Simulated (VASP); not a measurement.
# Ti₂O₃: electron bands, by element

Tistarite (Ti₂O₃) in the trigonal space group R3̄c, with a = 5.108 Å and c = 13.779 Å. Computed with r²SCAN in VASP (5 × 5 × 5 k-points). The size of the dots shows how much of each state lies on each element, as shares of the weight projected on atoms.

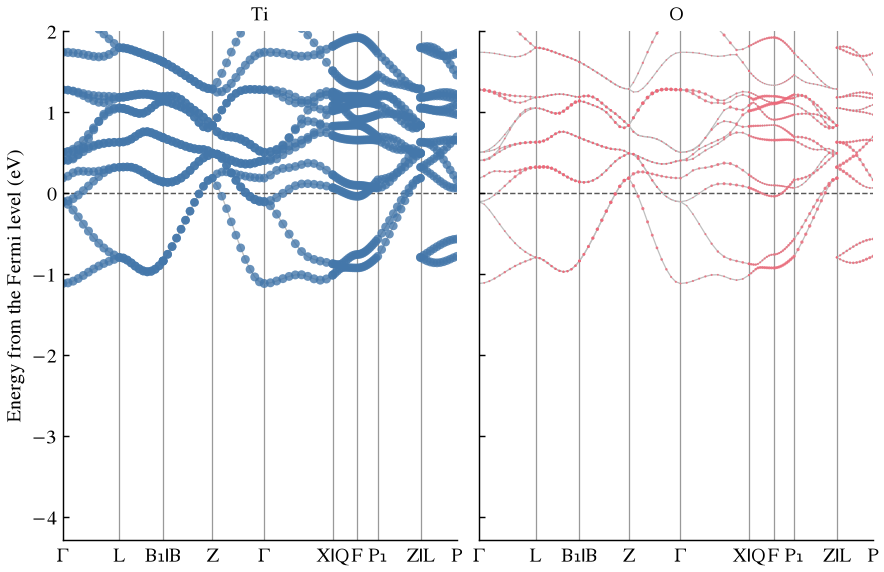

Within 0.3 eV of the Fermi level the states on these lines have 92 % of their weight on Ti and 8 % on O.

The run (VASP, SCF and bands, r2SCAN, Ti2O3, 10 atoms, k-mesh 5×5×5, cutoff 520 eV) took 3.6 min on 8 MPI ranks of Intel Xeon 6975P-C (Granite Rapids), shared host.
